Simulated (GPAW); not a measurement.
A computed Cr K-edge spectrum of one site in a crystal of Cr, with its zero at a photon energy of about 5984.8 eV (uncertain by a few eV). Method: GPAW, PBE, excited-electron core hole (neutral cell) in a small cell, dipole transitions, broadening that rises with energy.

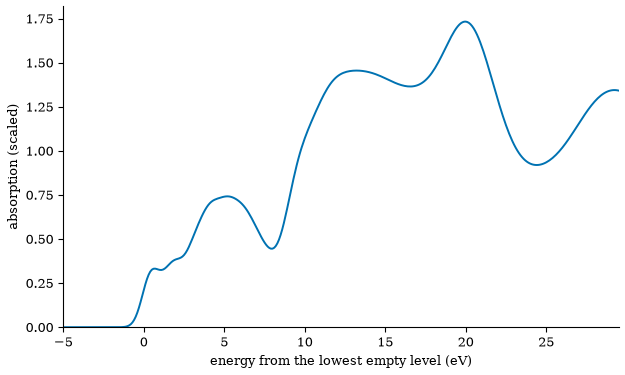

Energy from the lowest empty level; intensity scaled to a mean of 1 over the first 20 eV.

Which coordination does this site have?

A K edge sees empty p states. The weak features of the first eV are p character mixed into the empty d bands; the main 4p edge lies above them. It is atom 1 of Cr (Chromium, Im-3m), with 8 Cr at 2.50 Å and 6 Cr at 2.88 Å (cube and octahedron, as in bcc, site symmetry m-3m). Its main maxima below 28 eV lie at 5.2 eV (0.74), 13.2 eV (1.46) and 20.0 eV (1.73). A near-edge spectrum doesn't fix the structure by itself; it is matched against candidates. The hole lies in one spin channel, while the script sums the empty states of both and takes the lower zero; where the two channels are split, this blurs and shifts the curve. Quadrupole 1s→3d transitions, which feed the pre-edge, are not in the dipole spectrum. The starting moments shrank to 0.00 μB or less, so this is hardly a magnetic state. The holes are only 6.3 Å apart, so the shape is probably not converged with cell size; no larger cell was run here. Lifetime broadening is put in by hand, and intensities beyond about 20 eV depend on it and on the partial waves. The structure is a published determination, not relaxed.

What the underlying runs cost (GPAW, PBE, spin-polarised, Cr, cutoff 430 eV), all on 4 MPI ranks of Intel Xeon 6975P-C (Granite Rapids), shared host:

| run | atoms | k-mesh | spectrum's k-mesh | empty bands | core hole | wall time |
| --- | --- | --- | --- | --- | --- | --- |
| SCF | 1 | 12×12×12 | – | – | – | 4.8 s |
| core-level spectrum | 15 | 5×5×5 | 7×7×7 | 185 | XCH | 6 min |

[Hosts, paths, dates, database ids (printed as entryN), source tags and the programs' standing remarks are cut or masked in the printed files.]

[Lists of maxima count a maximum above −3 eV only where it reaches 4 % of the highest in the window and stands out from its surroundings by 2 % of it (1.5 % where it reaches 55 %); shoulders and weaker maxima are passed over, and of the rest the first, up to two pre-edge ones and the few strongest are named.]
